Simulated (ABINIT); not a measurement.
**A GW chain in ABINIT: TlCl (Pm-3m)**

How does a plane-wave GW calculation on TlCl (Pm-3m) run from the first input to the gap?

Main program and level: ABINIT 10.8.3; PBE and many-body steps on it, plane waves.

The database entry behind the starting cell differs from later determinations by our own check (0.1 to 0.3 % short, probably kX units), so it need not match the best structure at ambient conditions.

## (1) Starting point

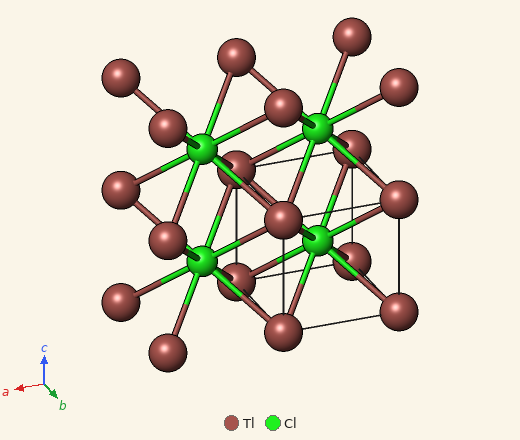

Start, viewed from a free direction; thallium brown, chlorine green. 2×1×2 cells are drawn. Some periodic images of atoms are drawn too.

The cell and positions come from the Crystallography Open Database and are kept as given unless a step says otherwise.

## (2) Ground state

This step: ABINIT 10.8.3; DFT, PBE with spin-orbit coupling, plane waves, norm-conserving pseudopotentials.

The ground-state density comes first.

run.abi

```
acell 3*1.0 Angstrom
rprim 
  3.834000000000 0.000000000000 0.000000000000
  0.000000000000 3.834000000000 0.000000000000
  0.000000000000 0.000000000000 3.834000000000
ntypat 2
znucl 81 17
natom 2
typat 1 2
xred 
  0.000000000000 0.000000000000 0.000000000000
  0.500000000000 0.500000000000 0.500000000000
pp_dirpath "pseudos"
pseudos "Tl.upf, Cl.upf"
ecut 34
nspinor 2
ngkpt 4 4 4
nshiftk 1
shiftk 0 0 0
kptopt 1
chksymbreak 0
nband 38
occopt 1
tolvrs 1e-10
nstep 60
prtwf 0
optforces 0
optstress 0
indata_prefix "in"
outdata_prefix "out"
tmpdata_prefix "tmp"
```

Run with:

```console
OMP_NUM_THREADS=1 mpirun -n 8 abinit run.abi > log
```

Numbers of over 12 decimals in the logs are rounded to 6 here.

What it wrote:

```text
.Version 10.8.3 of ABINIT. v10.8.2 released Aug 2026.

 Symmetries : space group Pm -3 m (#221); Bravais cP (primitive cubic)
================================================================================
 Values of the parameters that define the memory need of the present run
     intxc =       0    ionmov =       0      iscf =       7    lmnmax =      18
     lnmax =      18     mgfft =      40  mpssoang =       5    mqgrid =    3001
     natom =       2  nloc_mem =       1    nspden =       1   nspinor =       2
    nsppol =       1      nsym =      48    n1xccc =    2501    ntypat =       2
    occopt =       1   xclevel =       2
-    mband =          38        mffmem =           1         mkmem =           2
       mpw =        3695          nfft =       64000          nkpt =          10
================================================================================
  Rough estimation (10% accuracy) of disk space for files :
================================================================================

--------------------------------------------------------------------------------
------------- Echo of variables that govern the present computation ------------
--------------------------------------------------------------------------------
 -outvars: echo values of preprocessed input variables --------
            acell      1.8897261259E+00  1.8897261259E+00  1.8897261259E+00 Bohr

      chksymbreak           0
             ecut      3.40000000E+01 Hartree
-          fftalg         312

              ixc     -101130
              kpt      0.00000000E+00  0.00000000E+00  0.00000000E+00
                       2.50000000E-01  0.00000000E+00  0.00000000E+00
                       5.00000000E-01  0.00000000E+00  0.00000000E+00
                       2.50000000E-01  2.50000000E-01  0.00000000E+00
                       5.00000000E-01  2.50000000E-01  0.00000000E+00
                       5.00000000E-01  5.00000000E-01  0.00000000E+00
                       2.50000000E-01  2.50000000E-01  2.50000000E-01
                       5.00000000E-01  2.50000000E-01  2.50000000E-01
                       5.00000000E-01  5.00000000E-01  2.50000000E-01
                       5.00000000E-01  5.00000000E-01  5.00000000E-01
         kptrlatt        4    0    0      0    4    0      0    0    4
          kptrlen      2.89808399E+01
P           mkmem           2
            natom           2
            nband          38
            ngfft          40      40      40
             nkpt          10
          nspinor           2
            nstep          60
             nsym          48
           ntypat           2
              occ      1.000000  1.000000  1.000000  1.000000  1.000000  1.000000
                       1.000000  1.000000  1.000000  1.000000  1.000000  1.000000
                       1.000000  1.000000  1.000000  1.000000  1.000000  1.000000
                       1.000000  1.000000  1.000000  1.000000  1.000000  1.000000
                       1.000000  1.000000  1.000000  1.000000  0.000000  0.000000
                       0.000000  0.000000  0.000000  0.000000  0.000000  0.000000
                       0.000000  0.000000
        optforces           0
        optstress           0
            prtwf           0
            rprim      3.8340000000E+00  0.0000000000E+00  0.0000000000E+00
                       0.0000000000E+00  3.8340000000E+00  0.0000000000E+00
[...]
spgroup         221

           tolvrs      1.00000000E-10

             xred      0.0000000000E+00  0.0000000000E+00  0.0000000000E+00
[...]
znucl       81.00000   17.00000

================================================================================

 chkinp: Checking input parameters for consistency.

================================================================================
== DATASET  1 ==================================================================
-   mpi_nproc: 8, omp_nthreads: 1 (-1 if OMP is not activated)
-    --> not optimal distribution: autoparal keyword recommended in input file <--

--- !DatasetInfo
iteration_state: {dtset: 1, }
dimensions: {natom: 2, nkpt: 10, mband: 38, nsppol: 1, nspinor: 2, nspden: 1, mpw: 3695, }
cutoff_energies: {ecut:  34.0, pawecutdg:  -1.0, }
electrons: {nelect:   2.80000000E+01, charge:   0.00000000E+00, occopt:   1.00000000E+00, tsmear:   1.00000000E-02, }

 Real(R)+Recip(G) space primitive vectors, cartesian coordinates (Bohr,Bohr^-1):
 R(1)=  7.2452100  0.0000000  0.0000000  G(1)=  0.1380222  0.0000000  0.0000000
 R(2)=  0.0000000  7.2452100  0.0000000  G(2)=  0.0000000  0.1380222  0.0000000
 R(3)=  0.0000000  0.0000000  7.2452100  G(3)=  0.0000000  0.0000000  0.1380222
 Unit cell volume ucvol=  3.8032330E+02 bohr^3
 Angles (23,13,12)=  9.00000000E+01  9.00000000E+01  9.00000000E+01 degrees

 getcut: wavevector=  0.0000  0.0000  0.0000  ngfft=  40  40  40
         ecut(hartree)=     34.000   => boxcut(ratio)=   2.10332

--- Pseudopotential description ------------------------------------------------
- Tl Generated using ONCVPSP code by D. R. Hamann
- 81.00000  21.00000  180507                  znucl, zion, pspdat
12 -101130 2 -1 2130                          pspcod,pspxc,lmax,lloc,mmax
     nproj     2     4     4     0
     spin-orbit psp
        nprojso     4     4     0
  pspatm : epsatm=   25.89585144
         --- l  ekb(1:nproj) -->
[...]
1    7.636031    1.323770    0.007350    0.002786
             2    3.910244    0.556719    0.001370    0.000086
  spin-orbit 1    1.448340   -0.382073    0.091366   -0.016378
  spin-orbit 2    0.176669   -0.062355    0.016968   -0.000612
 pspatm: atomic psp has been read  and splines computed

- Cl Generated using ONCVPSP code by D. R. Hamann
- 17.00000   7.00000  180423                  znucl, zion, pspdat
12 -101130 2 -1 1028                          pspcod,pspxc,lmax,lloc,mmax
     nproj     2     3     2     0
     spin-orbit psp
        nprojso     3     4     0
  pspatm : epsatm=    9.13178236
         --- l  ekb(1:nproj) -->
[...]
1    3.824209    1.109357    0.000464
             2   -2.938426   -0.805416
  spin-orbit 1    0.132832   -0.034678    0.012887
  spin-orbit 2    0.001681    0.000419   -0.000137   -0.000027
 pspatm: atomic psp has been read  and splines computed

   9.80773746E+02                                ecore*ucvol(ha*bohr**3)
--------------------------------------------------------------------------------

_setup2: Arith. and geom. avg. npw (full set) are    3599.828    3599.777

================================================================================

--- !BeginCycle
iteration_state: {dtset: 1, }
solver: {iscf: 7, nstep: 60, nline: 4, wfoptalg: 0, }
tolerances: {tolvrs: 1.00E-10, }

     iter   Etot(hartree)      deltaE(h)  residm     vres2
 ETOT  1  -208.19289970251    -2.082E+02 1.286E-01 1.472E+02
 ETOT  2  -208.34931904905    -1.564E-01 1.625E-02 2.063E+01
 ETOT  3  -208.35508427973    -5.765E-03 1.082E-03 5.143E-01
 ETOT  4  -208.35513648474    -5.221E-05 4.009E-04 6.886E-02
 ETOT  5  -208.35514200835    -5.524E-06 4.235E-04 5.011E-03
 ETOT  6  -208.35514335161    -1.343E-06 2.844E-04 2.288E-04
 ETOT  7  -208.35514339006    -3.845E-08 3.495E-04 1.062E-06
 ETOT  8  -208.35514339019    -1.351E-10 2.192E-04 7.207E-08
 ETOT  9  -208.35514339021    -1.799E-11 5.032E-04 5.354E-10
 ETOT 10  -208.35514339021     1.251E-12 2.810E-04 7.037E-12

 At SCF step   10       vres2   =  7.04E-12 < tolvrs=  1.00E-10 =>converged.

--- !ResultsGS
iteration_state: {dtset: 1, }
comment   : Summary of ground state results
lattice_vectors:
- [  7.2452100,   0.0000000,   0.0000000, ]
- [  0.0000000,   7.2452100,   0.0000000, ]
- [  0.0000000,   0.0000000,   7.2452100, ]
lattice_lengths: [   7.24521,    7.24521,    7.24521, ]
lattice_angles: [ 90.000,  90.000,  90.000, ] # degrees, (23, 13, 12)
lattice_volume:   3.8032330E+02
convergence: {deltae:  1.251E-12, res2:  7.037E-12, residm:  2.810E-04, diffor:  0.000E+00, }
etotal    :  -2.08355143E+02
entropy   :   0.00000000E+00
fermie    :   1.51919003E-01
cartesian_stress_tensor: null
pressure_GPa: null
xred      :
- [  0.0000E+00,   0.0000E+00,   0.0000E+00, Tl]
- [  5.0000E-01,   5.0000E-01,   5.0000E-01, Cl]
cartesian_forces: null
force_length_stats: {min: null, max: null, mean: null, }

 Integrated electronic density in atomic spheres:
 ------------------------------------------------
 Atom  Sphere_radius  Integrated_density
    1        2.00000         17.29057716
    2        2.00000          5.00934763
================================================================================

 ----iterations are completed or convergence reached----

 Mean square residual over all n,k,spin=   19.670E-07; max=  28.101E-05
 reduced coordinates (array xred) for    2 atoms
       0.000000000000      0.000000000000      0.000000000000
       0.500000000000      0.500000000000      0.500000000000
 rms dE/dt=  0.0000E+00; max dE/dt=  0.0000E+00; dE/dt below (all hartree)
    1       0.000000000000      0.000000000000      0.000000000000
    2       0.000000000000      0.000000000000      0.000000000000

 cartesian coordinates (angstrom) at end:
    1      0.000000     0.000000     0.000000
    2      1.917000     1.917000     1.917000
 length scales=  1.889726125908  1.889726125908  1.889726125908 bohr
              =  1.000000000000  1.000000000000  1.000000000000 angstroms
 prteigrs : about to open file out_EIG
 Fermi (or HOMO) energy (hartree) =   0.15192   Average Vxc (hartree)=  -0.34715
 Eigenvalues (hartree) for nkpt=  10  k points:
 kpt#   1, nband= 38, wtk=  0.01563, kpt=  0.0000  0.0000  0.0000 (reduced coord)
  -4.43653   -4.43653   -2.97549   -2.97549   -2.23281   -2.23281   -2.23281   -2.23281
  -0.35529   -0.35529   -0.25569   -0.25569   -0.25569   -0.25569   -0.17710   -0.17710
  -0.17710   -0.17710   -0.17116   -0.17116   -0.01493   -0.01493    0.09002    0.09002
   0.09729    0.09729    0.09729    0.09729    0.38161    0.38161    0.43878    0.43878
   0.43878    0.43878    0.46085    0.46085    0.46085    0.46085
 prteigrs : prtvol=0 or 1, do not print more k-points.

--- !EnergyTerms
iteration_state     : {dtset: 1, }
comment             : Components of total free energy in Hartree
kinetic             :  5.88935840750505E+01
hartree             :  5.88246283733801E+01
xc                  : -3.95460266045422E+01
Ewald energy        : -1.12215170271148E+02
psp_core            :  2.57878956562951E+00
local_psp           : -1.92820155362205E+02
non_local_psp       :  1.59292068336273E+01
total_energy        : -2.08355143390207E+02
total_energy_eV     : -5.66963228312769E+03
band_energy         : -2.59663895806950E+01

== END DATASET(S) ==============================================================
================================================================================

 -outvars: echo values of variables after computation  --------
           etotal     -2.0835514339E+02
            nband          38
             nkpt          10
          spgroup         221
 [... the other variables as echoed above ...]

 Calculation completed.
```

The job ended after 27 s (8 MPI ranks of Arm Neoverse V2, shared host; peak memory 0.64 GiB).

This step gave:

```
total energy               : -5669.6323 eV
gap                        : 1.599 eV
k of the valence top       : 0.5, 0, 0
k of the conduction bottom : 0.5, 0.5, 0.5
least direct gap           : 1.899 eV
```

The gap is indirect, with the least direct gap 0.30 eV higher.

(Part 1 of 3 ends here.)

[Paths, hosts, dates, memory and timing lines, banners, echoed tables and standing remarks are left out of the program output.]

[Logs are printed without paths, hosts, clocks, repeated set-up lines and the standing remarks that a program may print on its own settings, such as how far it seeks lower states.]

[Runs of the session that timed out or met a known fault of the program may be left out.]

[Hosts, paths, dates, database ids (printed as entryN), source tags and the programs' standing remarks are cut or masked in the printed files.]

[G0W0 gaps are taken among the corrected bands and points alone; a level outside them can change the order at an edge.]

[Where the unnamed code stands beside ABINIT at settings called matched, ABINIT's density can come from a denser mesh and the files from another edition; pairs whose starting gaps differed by over 0.03 eV were left out, so agreement reads better than it is.]
